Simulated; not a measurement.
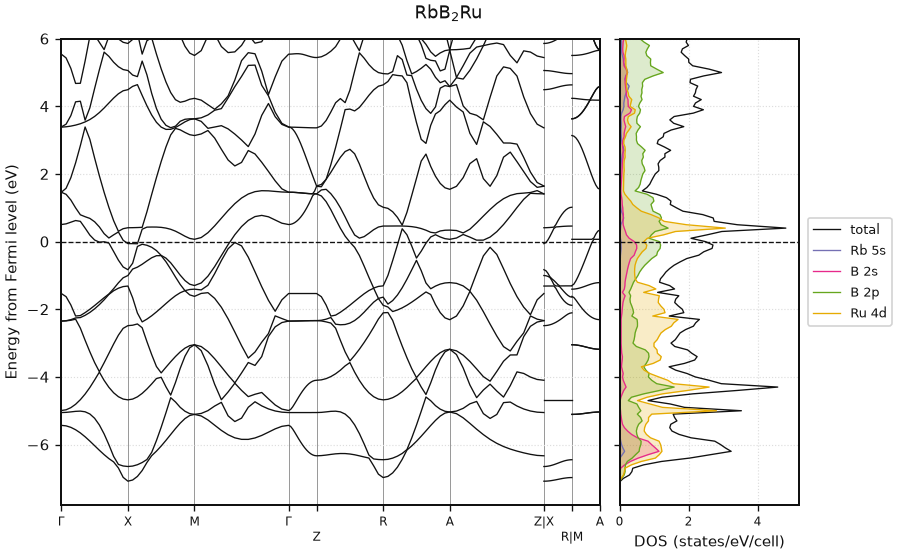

Band structure and density of states. Energies are counted from the Fermi level. The partial curves are projected on Löwdin-orthogonalised atomic shells.

System: RbB$_{2}$Ru, space group P4/mmm (No. 123), 4 atoms in the cell.

```yaml
crystal:
  lattice:
    - [2.91623, 0.00000, 0.00000]
    - [0.00000, 2.91623, 0.00000]
    - [0.00000, 0.00000, 6.94037]
  atoms:
    - { symbol: Rb, position: [0.00000, 0.00000, 0.50000] }
    - { symbol: B, position: [0.50000, 0.50000, 0.13662] }
    - { symbol: B, position: [0.50000, 0.50000, 0.86338] }
    - { symbol: Ru, position: [0.00000, 0.00000, 0.00000] }
```

Level of theory: DFT PBE, scalar-relativistic, plane waves, PAW, no spin polarisation, 16×16×8 k mesh, 420 eV cutoff, Gaussian smearing of 0.1 eV.

### Metal, semiconductor or insulator?

A metal: bands cross the Fermi level along this path.

### Which levels at Γ lie nearest to the Fermi level?

At Γ the nearest levels lie 1.53 eV below and 0.51 eV above the Fermi level.

The structure is an invented one, so it need not be a known or stable phase.

Timing: the PBE single point behind this (4 atoms in its input) needed 55 s (wall time) on one thread of Arm Neoverse V2, with a peak memory of 0.62 GiB. Command: `dft run input.yaml --threads 1 --pin off --max-ram 2560MiB --backend cpu --events-out ev --progress --plain --runs-dir out`. The host was shared with other jobs. The program was a development build.
